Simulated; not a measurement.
**V_O in SiO2 (P3_221), charge +2**

One charge state (+2) of a vacancy in SiO2 (P3_221), run in a cell of 72 host atoms with 1 O taken out.

Main program and level: unnamed code; plane-wave PAW DFT, PBEsol; relaxation and single points of a defect supercell at fixed charge in a uniform background.

### Step 1. The starting structure

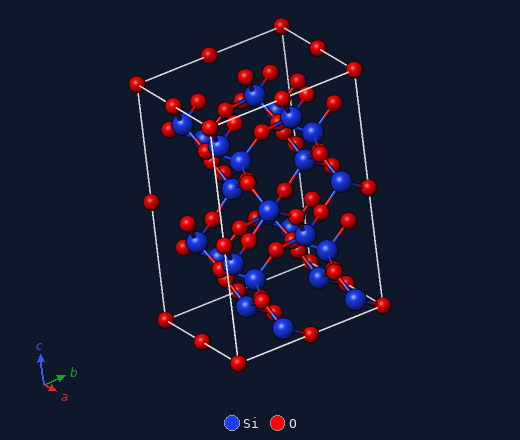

Start, viewed from a free direction; silicon blue, oxygen red. Bonds to atoms that aren't drawn are left out. Some periodic images of atoms are drawn too.

The cell holds 71 atoms: 24 Si and 47 O. Cell: a = 9.896 Å, b = 9.896 Å, c = 10.882 Å, α = 90.0°, β = 90.0°, γ = 120.0°. It derives from SiO2 (space group P3_221). Nearest the centre at fractional (0.294, 0.427, 0.441): Si10 at 1.62 Å, Si20 at 1.62 Å, O16 at 2.63 Å, O6 at 2.64 Å, O24 at 2.64 Å, O26 at 2.65 Å, O14 at 2.67 Å, O4 at 2.67 Å. The cell carries charge +2.

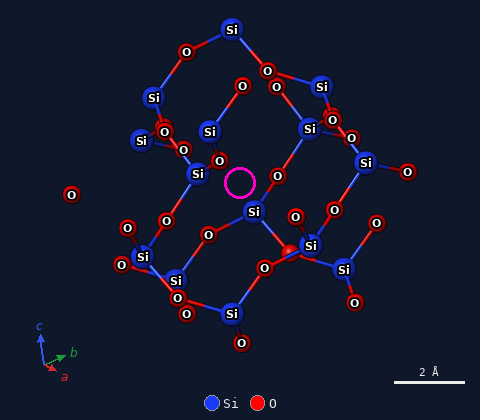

The atoms within 5 Å of the centre. A ring marks the centre wherever it is empty. Bonds to atoms that aren't drawn are left out.

Coordinates:

```xyz
71
Lattice="9.8960 0.0000 0.0000 -4.9480 8.5702 0.0000 0.0000 0.0000 10.8825" Properties=species:S:1:pos:R:3 pbc="T T T"
Si   -1.1637    2.0156    1.8137
Si    1.3103    2.2695    0.0000
Si    2.3274    0.0000    3.6275
O    -1.0931    3.1412    2.9807
O     0.3002    1.7678    1.1670
O     1.3809    1.1438    4.2742
O     2.7742    2.5173    0.6467
O     3.2670    0.6239    2.4605
Si   -1.1637    2.0156    7.2550
Si    1.3103    2.2695    5.4412
Si    2.3274    0.0000    9.0687
O    -1.0931    3.1412    8.4220
O     0.7930    3.6611   10.2357
O     0.3002    1.7678    6.6082
O     1.3809    1.1438    9.7155
O     2.7742    2.5173    6.0880
O     3.2670    0.6239    7.9017
Si   -3.6377    6.3007    1.8137
Si   -1.1637    6.5546    0.0000
Si   -0.1466    4.2851    3.6275
O    -3.5671    7.4263    2.9807
O    -1.6810    7.9462    4.7945
O    -2.1738    6.0529    1.1670
O    -1.0931    5.4289    4.2742
O     0.3002    6.8024    0.6467
O     0.7930    4.9090    2.4605
Si   -3.6377    6.3007    7.2550
Si   -1.1637    6.5546    5.4412
Si   -0.1466    4.2851    9.0687
O    -3.5671    7.4263    8.4220
O    -1.6810    7.9462   10.2357
O    -2.1738    6.0529    6.6082
O    -1.0931    5.4289    9.7155
O     0.3002    6.8024    6.0880
O     0.7930    4.9090    7.9017
Si    3.7843    2.0156    1.8137
Si    6.2583    2.2695    0.0000
Si    7.2754    0.0000    3.6275
O     3.8549    3.1412    2.9807
O     5.7410    3.6611    4.7945
O     5.2481    1.7678    1.1670
O     6.3288    1.1438    4.2742
O     7.7221    2.5173    0.6467
O     8.2149    0.6239    2.4605
Si    3.7843    2.0156    7.2550
Si    6.2583    2.2695    5.4412
Si    7.2754    0.0000    9.0687
O     3.8549    3.1412    8.4220
O     5.7410    3.6611   10.2357
O     5.2481    1.7678    6.6082
O     6.3288    1.1438    9.7155
O     7.7221    2.5173    6.0880
O     8.2149    0.6239    7.9017
Si    1.3103    6.3007    1.8137
Si    3.7843    6.5546    0.0000
Si    4.8014    4.2851    3.6275
O     1.3809    7.4263    2.9807
O     3.2670    7.9462    4.7945
O     2.7742    6.0529    1.1670
O     3.8549    5.4289    4.2742
O     5.2481    6.8024    0.6467
O     5.7410    4.9090    2.4605
Si    1.3103    6.3007    7.2550
Si    3.7843    6.5546    5.4412
Si    4.8014    4.2851    9.0687
O     1.3809    7.4263    8.4220
O     3.2670    7.9462   10.2357
O     2.7742    6.0529    6.6082
O     3.8549    5.4289    9.7155
O     5.2481    6.8024    6.0880
O     5.7410    4.9090    7.9017
```

Known beforehand: the electronic dielectric constant, (2.49, 2.49, 2.52), and the static one, (4.62, 4.62, 4.85), from a response run on this crystal (DFPT, PBEsol) at that run's own cell.

The cell's shortest repeat is 9.9 Å.

### Step 2. Geometry, PBEsol

Each atom starts 0.05 Å or so off its site in a random direction. Forces are taken at one point at (¼, ¼, ¼). The cell holds 2 electrons fewer than the neutral one, with a uniform background that keeps it neutral on the whole.

File qp2.relax/input.yaml:

```yaml
crystal:
  lattice:
    - [4.94798667, 0.0, 0.0]
    - [-2.47399333, 4.28508215, 0.0]
    - [0.0, 0.0, 5.44123921]
  atoms:
    - { symbol: Si, position: [0.0, 0.47037431, 0.33333333] }
    - { symbol: Si, position: [0.52962569, 0.52962569, 0.0] }
    - { symbol: Si, position: [0.47037431, 0.0, 0.66666667] }
    - { symbol: O, position: [0.1456078, 0.73306497, 0.54780649] }
    - { symbol: O, position: [0.58745717, 0.8543922, 0.88113982] }
    - { symbol: O, position: [0.26693503, 0.41254283, 0.21447315] }
    - { symbol: O, position: [0.41254283, 0.26693503, 0.78552685] }
    - { symbol: O, position: [0.8543922, 0.58745717, 0.11886018] }
    - { symbol: O, position: [0.73306497, 0.1456078, 0.45219351] }
  supercell: [2, 2, 2]
  defects: [{ vacancy: 4 }]
total_charge: 2
basis:
  ecutwfc: 420
  xc_grid: 2
hamiltonian:
  xc: pbesol
kpoints:
  mp_grid: { grid: [1, 1, 1], shift: [0.25, 0.25, 0.25] }
scf:
  occupations: { method: fixed }
  max_iter: 80
output:
  forces: true
  charged_corrections: { epsilon: [2.49, 2.49, 2.52], static_epsilon: [4.62, 4.62, 4.85] }
relax:
  f_tol: 0.02
  max_steps: 80
  random_displacement: { amplitude: 0.05, seed: 6571 }
checkpoint:
  write: "../qp2.relax.run"
  compress: false
  write_wavefunctions: true
  write_every: 100000
```

The run is started by

```bash
$ dft run input.yaml --threads 8 --pin off --max-ram 22609MiB --backend cpu --events-out ev --progress --plain --runs-dir out
```

Numbers of over 12 decimals in the logs are rounded to 6 here.

The log of the run:

```text
[... repeated set-up lines and file paths are left out, and long positions are rounded to six places ...]
Engine: dft, aarch64-unknown-linux-gnu
Pseudopotentials: kind: paw
Pseudopotential: Si, paw, valence charge 4, recommended cutoff 420 eV (normal), Si.paw
Pseudopotential: O, paw, valence charge 6, recommended cutoff 420 eV (normal), O.paw
Functional definition: PBEsol
  exchange = pbesol_x
  correlation = pbesol_c
Crystal: 71 atoms, lattice volume = 922.944 Å³
Basis set: ecut = 420 eV, 18049 PW (Γ), exchange–correlation on 144×144×150 points (8 copies of the dense FFT grid, shifted against one another)
Bands: 259, of which v1, the nominal top of the filled ones, is band 188 counted from 1 (187 counted from 0)
Symmetry: 1 space group operations
k-points: 1
Non-local potential: Si, projectors of the file, l = 0: 2, l = 1: 2, l = 2: 2
Non-local potential: O, projectors of the file, l = 0: 2, l = 1: 2, l = 2: 1
PAW form: soft (Blöchl's): semilocal exchange-correlation on the pseudo side does not see the compensation charge
PAW frozen core: Si, regenerated for the run's functional, and the local potential with it (the file was generated under x = pbe(κ = 0.804, μ = 0.219515), c = pbe(β = 0.066725))
PAW frozen core: O, regenerated for the run's functional, and the local potential with it (the file was generated under x = pbe(κ = 0.804, μ = 0.219515), c = pbe(β = 0.066725))
PAW one-centre angular grid: Si, 110 points (default); XC on 64 Gauss nodes
PAW one-centre angular grid: O, 110 points (default); XC on 64 Gauss nodes
Initial density: superposition of atomic densities (neutral atoms scaled as one to the charged cell's electrons: chi_scale 0, normalization atom), corrected by the library's trained network
Initial wavefunctions: pseudopotential atomic-orbital guess
Functional: x = pbesol(κ = 0.804, μ = 0.123457), c = pbesol(β = 0.046)
SCF iter   1: F=—  HF=-41360.023868 eV  |F-HF|=—  |Δ(HF+E_count)|=         —  Δρ=1.42e-2  dr2=8.78e0  ethr=1.77e-3  ⟨swp⟩=5.0  Hψ=940  notcnv=0  defer=69
preconditioner: auto → Resta (q_TF=auto, 2.349 Å⁻¹)  ε∞=3.1  [insulator: Δε(μ)=1.941 eV  Ē_g=16.523 eV  n_scr=212 (ndim 8)  ℏωp=23.7 eV  f_vac=0.114  ε∞_Penn≈3.1]
SCF iter   2: F=—  HF=-41357.611458 eV  |F-HF|=—  |Δ(HF+E_count)|=    2.41e0  Δρ=7.26e-3  dr2=1.41e0  ethr=1.77e-3  ⟨swp⟩=3.0  Hψ=367  notcnv=0  defer=69
SCF iter   3: F=—  HF=-41358.520264 eV  |F-HF|=—  |Δ(HF+E_count)|=   9.09e-1  Δρ=2.65e-2  dr2=1.38e1  ethr=3.75e-4  ⟨swp⟩=3.0  Hψ=366  notcnv=0  defer=69  recentre
SCF iter   4: F=—  HF=-41357.949478 eV  |F-HF|=—  |Δ(HF+E_count)|=   5.71e-1  Δρ=2.43e-2  dr2=1.23e1  ethr=3.75e-4  ⟨swp⟩=2.0  Hψ=290  notcnv=0  defer=69
SCF iter   5: F=—  HF=-41357.658912 eV  |F-HF|=—  |Δ(HF+E_count)|=   2.91e-1  Δρ=9.97e-3  dr2=1.72e0  ethr=3.75e-4  ⟨swp⟩=3.0  Hψ=283  notcnv=0  defer=69
SCF iter   6: F=—  HF=-41357.512862 eV  |F-HF|=—  |Δ(HF+E_count)|=   1.46e-1  Δρ=6.78e-3  dr2=1.00e0  ethr=3.75e-4  ⟨swp⟩=1.0  Hψ=192  notcnv=0  defer=69
SCF iter   7: F=—  HF=-41357.439230 eV  |F-HF|=—  |Δ(HF+E_count)|=   7.36e-2  Δρ=4.78e-3  dr2=4.86e-1  ethr=2.67e-4  ⟨swp⟩=2.0  Hψ=194  notcnv=0  defer=69
SCF iter   8: F=—  HF=-41357.409828 eV  |F-HF|=—  |Δ(HF+E_count)|=   2.94e-2  Δρ=2.95e-3  dr2=1.77e-1  ethr=1.29e-4  ⟨swp⟩=1.0  Hψ=192  notcnv=0  defer=69
SCF iter   9: F=—  HF=-41357.402838 eV  |F-HF|=—  |Δ(HF+E_count)|=   6.99e-3  Δρ=4.27e-3  dr2=3.39e-1  ethr=4.70e-5  ⟨swp⟩=2.0  Hψ=335  notcnv=0  defer=69
SCF iter  10: F=—  HF=-41357.398540 eV  |F-HF|=—  |Δ(HF+E_count)|=   4.30e-3  Δρ=2.35e-3  dr2=1.36e-1  ethr=4.70e-5  ⟨swp⟩=1.0  Hψ=267  notcnv=0  defer=67
SCF iter  11: F=—  HF=-41357.446512 eV  |F-HF|=—  |Δ(HF+E_count)|=   4.80e-2  Δρ=2.11e-2  dr2=8.51e0  ethr=3.62e-5  ⟨swp⟩=2.0  Hψ=335  notcnv=0  defer=69  recentre
SCF iter  12: F=—  HF=-41357.398196 eV  |F-HF|=—  |Δ(HF+E_count)|=   4.83e-2  Δρ=2.17e-3  dr2=1.15e-1  ethr=3.62e-5  ⟨swp⟩=2.0  Hψ=195  notcnv=0  defer=69
SCF iter  13: F=—  HF=-41357.396666 eV  |F-HF|=—  |Δ(HF+E_count)|=   1.53e-3  Δρ=1.78e-3  dr2=6.04e-2  ethr=3.07e-5  ⟨swp⟩=1.0  Hψ=192  notcnv=0  defer=68
SCF iter  14: F=—  HF=-41357.394505 eV  |F-HF|=—  |Δ(HF+E_count)|=   2.16e-3  Δρ=1.52e-3  dr2=4.50e-2  ethr=1.61e-5  ⟨swp⟩=1.0  Hψ=192  notcnv=0  defer=67
SCF iter  15: F=—  HF=-41357.392356 eV  |F-HF|=—  |Δ(HF+E_count)|=   2.15e-3  Δρ=1.05e-3  dr2=2.15e-2  ethr=1.20e-5  ⟨swp⟩=1.0  Hψ=192  notcnv=0  defer=67
SCF iter  16: F=—  HF=-41357.391593 eV  |F-HF|=—  |Δ(HF+E_count)|=   7.63e-4  Δρ=7.85e-4  dr2=1.32e-2  ethr=5.72e-6  ⟨swp⟩=1.0  Hψ=192  notcnv=0  defer=67
SCF iter  17: F=—  HF=-41357.413853 eV  |F-HF|=—  |Δ(HF+E_count)|=   2.23e-2  Δρ=1.96e-2  dr2=7.37e0  ethr=3.51e-6  ⟨swp⟩=2.0  Hψ=335  notcnv=0  defer=68  recentre
SCF iter  18: F=—  HF=-41357.391163 eV  |F-HF|=—  |Δ(HF+E_count)|=   2.27e-2  Δρ=4.31e-4  dr2=1.84e-3  ethr=3.51e-6  ⟨swp⟩=2.0  Hψ=193  notcnv=0  defer=67
SCF iter  19: F=—  HF=-41357.390301 eV  |F-HF|=—  |Δ(HF+E_count)|=   8.62e-4  Δρ=6.81e-4  dr2=8.84e-3  ethr=4.89e-7  ⟨swp⟩=2.0  Hψ=260  notcnv=0  defer=67
SCF iter  20: F=—  HF=-41357.390179 eV  |F-HF|=—  |Δ(HF+E_count)|=   1.22e-4  Δρ=1.37e-3  dr2=3.11e-2  ethr=4.89e-7  ⟨swp⟩=2.0  Hψ=409  notcnv=0  defer=67  recentre
SCF iter  21: F=—  HF=-41357.390042 eV  |F-HF|=—  |Δ(HF+E_count)|=   1.37e-4  Δρ=9.45e-4  dr2=1.41e-2  ethr=4.89e-7  ⟨swp⟩=1.0  Hψ=192  notcnv=0  defer=67
SCF iter  22: F=—  HF=-41357.390026 eV  |F-HF|=—  |Δ(HF+E_count)|=   1.68e-5  Δρ=4.21e-4  dr2=3.44e-3  ethr=4.89e-7  ⟨swp⟩=2.0  Hψ=193  notcnv=0  defer=67
SCF iter  23: F=—  HF=-41357.390003 eV  |F-HF|=—  |Δ(HF+E_count)|=   2.28e-5  Δρ=4.02e-4  dr2=3.08e-3  ethr=4.89e-7  ⟨swp⟩=1.0  Hψ=192  notcnv=0  defer=67
SCF iter  24: F=—  HF=-41357.389933 eV  |F-HF|=—  |Δ(HF+E_count)|=   6.96e-5  Δρ=3.00e-4  dr2=1.71e-3  ethr=4.89e-7  ⟨swp⟩=1.0  Hψ=192  notcnv=0  defer=67
SCF iter  25: F=—  HF=-41357.389870 eV  |F-HF|=—  |Δ(HF+E_count)|=   6.36e-5  Δρ=2.11e-4  dr2=5.53e-4  ethr=4.56e-7  ⟨swp⟩=1.0  Hψ=192  notcnv=0  defer=67
SCF iter  26: F=—  HF=-41357.389873 eV  |F-HF|=—  |Δ(HF+E_count)|=   3.50e-6  Δρ=2.31e-4  dr2=7.16e-4  ethr=1.47e-7  ⟨swp⟩=2.0  Hψ=193  notcnv=0  defer=67
SCF iter  27: F=—  HF=-41357.389854 eV  |F-HF|=—  |Δ(HF+E_count)|=   1.97e-5  Δρ=1.35e-4  dr2=2.54e-4  ethr=1.47e-7  ⟨swp⟩=1.0  Hψ=192  notcnv=0  defer=67
SCF iter  28: F=—  HF=-41357.389848 eV  |F-HF|=—  |Δ(HF+E_count)|=   5.76e-6  Δρ=3.25e-5  dr2=1.49e-5  ethr=6.76e-8  ⟨swp⟩=1.0  Hψ=192  notcnv=0  defer=67
SCF iter  29: F=-41357.389847 eV  HF=-41357.389847 eV  |F-HF|=1.65e-8  |Δ(HF+E_count)|=   3.67e-7  Δρ=3.05e-6  dr2=8.19e-8  ethr=2.66e-9  ⟨swp⟩=3.0  Hψ=583  notcnv=0
[...]
relax step   3: F+E_penalty+E_count = -41361.35280161 eV  Δ(F+E_penalty+E_count) = -2.215e0 eV  max|allowed force component| = 2.458e0 eV/Å  Δτ_max = 0.1979 Å  (6 SCF iters, dr2 threshold 1.00e-4 eV, accepted)
relax step   4: F+E_penalty+E_count = -41362.33943958 eV  Δ(F+E_penalty+E_count) = -9.866e-1 eV  max|allowed force component| = 1.153e0 eV/Å  Δτ_max = 0.2000 Å  (6 SCF iters, dr2 threshold 1.00e-4 eV, accepted)
relax step   5: F+E_penalty+E_count = -41362.69837357 eV  Δ(F+E_penalty+E_count) = -3.589e-1 eV  max|allowed force component| = 7.729e-1 eV/Å  Δτ_max = 0.2000 Å  (6 SCF iters, dr2 threshold 1.00e-4 eV, accepted)
relax step   6: F+E_penalty+E_count = -41362.92220590 eV  Δ(F+E_penalty+E_count) = -2.238e-1 eV  max|allowed force component| = 5.961e-1 eV/Å  Δτ_max = 0.2000 Å  (6 SCF iters, dr2 threshold 1.00e-4 eV, accepted)
relax step   7: F+E_penalty+E_count = -41363.15932712 eV  Δ(F+E_penalty+E_count) = -2.371e-1 eV  max|allowed force component| = 4.547e-1 eV/Å  Δτ_max = 0.1946 Å  (6 SCF iters, dr2 threshold 1.00e-4 eV, accepted)
relax step   8: F+E_penalty+E_count = -41363.42321580 eV  Δ(F+E_penalty+E_count) = -2.639e-1 eV  max|allowed force component| = 5.094e-1 eV/Å  Δτ_max = 0.1941 Å  (6 SCF iters, dr2 threshold 1.00e-4 eV, accepted)
relax step   9: F+E_penalty+E_count = -41363.43233195 eV  Δ(F+E_penalty+E_count) = -9.116e-3 eV  max|allowed force component| = 1.460e0 eV/Å  Δτ_max = 0.1967 Å  (6 SCF iters, dr2 threshold 1.00e-4 eV, accepted)
relax step  10: F+E_penalty+E_count = -41363.60238679 eV  Δ(F+E_penalty+E_count) = -1.701e-1 eV  max|allowed force component| = 4.581e-1 eV/Å  Δτ_max = 0.2000 Å  (6 SCF iters, dr2 threshold 1.00e-4 eV, accepted)
relax step  11: F+E_penalty+E_count = -41363.67197422 eV  Δ(F+E_penalty+E_count) = -6.959e-2 eV  max|allowed force component| = 1.233e-1 eV/Å  Δτ_max = 0.0676 Å  (6 SCF iters, dr2 threshold 2.07e-5 eV, accepted)
relax step  12: F+E_penalty+E_count = -41363.67620373 eV  Δ(F+E_penalty+E_count) = -4.230e-3 eV  max|allowed force component| = 4.435e-2 eV/Å  Δτ_max = 0.0324 Å  (6 SCF iters, dr2 threshold 1.10e-6 eV, accepted)
SCF iter   1: F=—  HF=-41363.680077 eV  |F-HF|=—  |Δ(HF+E_count)|=         —  Δρ=1.11e-3  dr2=6.91e-3  ethr=1.83e-5  ⟨swp⟩=6.0  Hψ=537  notcnv=0  defer=69
SCF iter   2: F=—  HF=-41363.678491 eV  |F-HF|=—  |Δ(HF+E_count)|=   1.59e-3  Δρ=5.91e-4  dr2=1.96e-3  ethr=1.84e-6  ⟨swp⟩=2.0  Hψ=268  notcnv=0  defer=69
SCF iter   3: F=—  HF=-41363.678060 eV  |F-HF|=—  |Δ(HF+E_count)|=   4.31e-4  Δρ=1.72e-4  dr2=1.90e-4  ethr=5.21e-7  ⟨swp⟩=2.0  Hψ=335  notcnv=0  defer=68
SCF iter   4: F=—  HF=-41363.678027 eV  |F-HF|=—  |Δ(HF+E_count)|=   3.34e-5  Δρ=4.55e-5  dr2=1.11e-5  ethr=5.07e-8  ⟨swp⟩=2.0  Hψ=372  notcnv=0  defer=67
SCF iter   5: F=—  HF=-41363.676730 eV  |F-HF|=—  |Δ(HF+E_count)|=   1.30e-3  Δρ=1.55e-5  dr2=1.81e-6  ethr=2.95e-9  ⟨swp⟩=2.0  Hψ=379  notcnv=0  defer=67
SCF iter   6: F=—  HF=-41363.676730 eV  |F-HF|=—  |Δ(HF+E_count)|=   4.00e-8  Δρ=5.75e-6  dr2=2.80e-7  ethr=4.82e-10  ⟨swp⟩=2.0  Hψ=379  notcnv=0  defer=67
SCF iter   7: F=-41363.676730 eV  HF=-41363.676730 eV  |F-HF|=3.12e-8  |Δ(HF+E_count)|=   1.24e-7  Δρ=1.81e-6  dr2=3.39e-8  ethr=2.66e-11  ⟨swp⟩=4.0  Hψ=826  notcnv=0
SCF 13 converged in 7 iterations: F = -41363.676730 eV  dr2 = 3.39e-8
relax step  13: F+E_penalty+E_count = -41363.67673010 eV  Δ(F+E_penalty+E_count) = -5.264e-4 eV  max|allowed force component| = 1.163e-2 eV/Å  Δτ_max = 0.0165 Å  (7 SCF iters, accepted)
NSCF: frozen V_eff on 1 k-points
the band table was solved once a step of the walk had ended and its energy, with any forces and stress, was formed, with the checks that follow a solve (1386 applications of the Hamiltonian). They found nothing against the state; [...]
SCF converged after 7 iterations
Free energy (F): -41363.676730 eV
Harris-Foulkes:  -41363.676730 eV  (|F-HF|=3.12e-8)
Internal energy: -41363.676730 eV  (E = F + TS)
E sigma→0 (E₀):  -41363.676730 eV
Fermi energy:    2.274178 eV
--- Per-component energies (eV) ---
  E_band       = -1743.341409
  E_kinetic    = 9407.468554
  E_local      = -24067.434944  (includes V_loc(G=0)·N_el)
  E_nonlocal   = 2848.535822
  E_hartree    = 8695.013279
  E_xc         = -4743.221309
  E_vxc        = -5527.200500  (∫ρ·V_xc dr)
  E_paw        = -19183.749735  (= ΣΔE_a)
  E_vpaw       = -1794.855511  (= ΣTr[D̂ρ^β])
  E_aug_tail   = 0.121277  (compensation charges beyond the density's cutoff)
  E_ewald      = -14322.825662
  E_core_change = 2.415987  (= ΣΔE_core)
  E_smearing   = -0.000000  (= −TS)
  E_closure    = -0.000000  (closes the sum)
  E_deformation_potential = 23.175348  (in the stress; not in F)
  Σ components = -41363.676730   (vs F -41363.676730, Δ=0.00e0)
--- Forces (eV/Å), atoms counted from 1 ---
  atom   1  Si     0.00208893     0.00309280    -0.00207826
  atom   2  Si     0.00146730     0.00275596    -0.00101581
  [... 1 atom left out ...]
  atom   4  O     -0.00065865    -0.00305110    -0.00219834
  [... 1 atom left out ...]
  atom   6  O     -0.00031025     0.00055317     0.00254828
  [... 3 atoms left out ...]
  atom  10  Si     0.00134113     0.00044545    -0.00369616
  [... 3 atoms left out ...]
  atom  14  O     -0.01162861     0.00021322     0.00595598
  [... 1 atom left out ...]
  atom  16  O      0.00328140     0.00057938     0.00138488
  [... 3 atoms left out ...]
  atom  20  Si     0.00132264    -0.00123557    -0.00131567
  [... 3 atoms left out ...]
  atom  24  O     -0.00167834     0.00355410     0.00231653
  [... 1 atom left out ...]
  atom  26  O     -0.00169582     0.00069495    -0.00115056
  [... 8 atoms left out ...]
  atom  35  O     -0.00096135    -0.00335558     0.00196944
  [... 16 atoms left out ...]
  atom  52  O      0.00361328     0.00269075     0.00354565
  [... 19 atoms left out ...]
  max |Σ_I F_I| component: 8.75e-5 eV/Å
--- Charged-cell corrections in eV (Makov–Payne, q = +2.000 e, ε = [4.620, 4.620, 4.850]) ---
  F (periodic)     = -41363.676730  (uncorrected; the corrections below are reported, never added to it)
  E_corr1          = +1.789427  (monopole, q²α_M/2ε̄L, of the cell on which ε is isotropic)
  F Makov-Payne    = -41361.887303  (F + E_corr1; no measured alignment; for a localised charge, not one spread in a band: unchecked)
  no potential alignment in this run, which stands beside a crystal: run the host's input off dft write-host-input, and read the two finished runs by dft place-levels (neither reads a slab, a wire or a sheet, whose cell leaves a vacuum)
--- Band table (eV) ---
  k-point 0: bands = ["-17.6604", "-17.4017", "-16.8733", "-16.7543", [... 251 left out ...] "13.7279", "13.7657", "13.8183", "13.8801"]
--- Relaxed structure (13 steps of the walk, 13 accepted, 0 SCFs on fresh bases) ---
  F+E_penalty+E_count = -41363.67673010 eV   max|allowed force component| = 1.163e-2 eV/Å
  atoms:
    - { symbol: Si, position: [0.010533, 0.246080, 0.161414] }
    - { symbol: Si, position: [0.274343, 0.267795, 0.001086] }
    [... 1 atom left out ...]
    - { symbol: O, position: [0.068567, 0.400464, 0.249596] }
    [... 1 atom left out ...]
    - { symbol: O, position: [0.206747, 0.144008, 0.384675] }
    [... 3 atoms left out ...]
    - { symbol: Si, position: [0.244451, 0.198240, 0.523055] }
    [... 3 atoms left out ...]
    - { symbol: O, position: [0.120850, 0.205318, 0.605613] }
    [... 1 atom left out ...]
    - { symbol: O, position: [0.413734, 0.263533, 0.573805] }
    [... 3 atoms left out ...]
    - { symbol: Si, position: [0.195788, 0.581431, 0.251577] }
    [... 3 atoms left out ...]
    - { symbol: O, position: [0.196338, 0.662293, 0.378497] }
    [... 1 atom left out ...]
    - { symbol: O, position: [0.362863, 0.604641, 0.212982] }
    [... 8 atoms left out ...]
    - { symbol: O, position: [0.351924, 0.569386, 0.717371] }
    [... 16 atoms left out ...]
    - { symbol: O, position: [0.924131, 0.300959, 0.565811] }
    [... 19 atoms left out ...]
```

It took 1.7 min on 8 threads of Arm Neoverse V2, shared host; peak memory 1.6 GiB; 10 min of CPU time.

(Part 1 of 2 ends here.)

[Logs are printed without paths, hosts, clocks, repeated set-up lines and the standing remarks that a program may print on its own settings, such as how far it seeks lower states.]

[Hosts, paths, dates, database ids (printed as entryN), source tags and the programs' standing remarks are cut or masked in the printed files.]

[A defect's name tells the site on which it was built; relaxed atoms can leave that site.]

[For some hosts the program warned that the k-mesh of the response run may be too coarse for force constants and the static dielectric constant; such warnings are not shown here.]
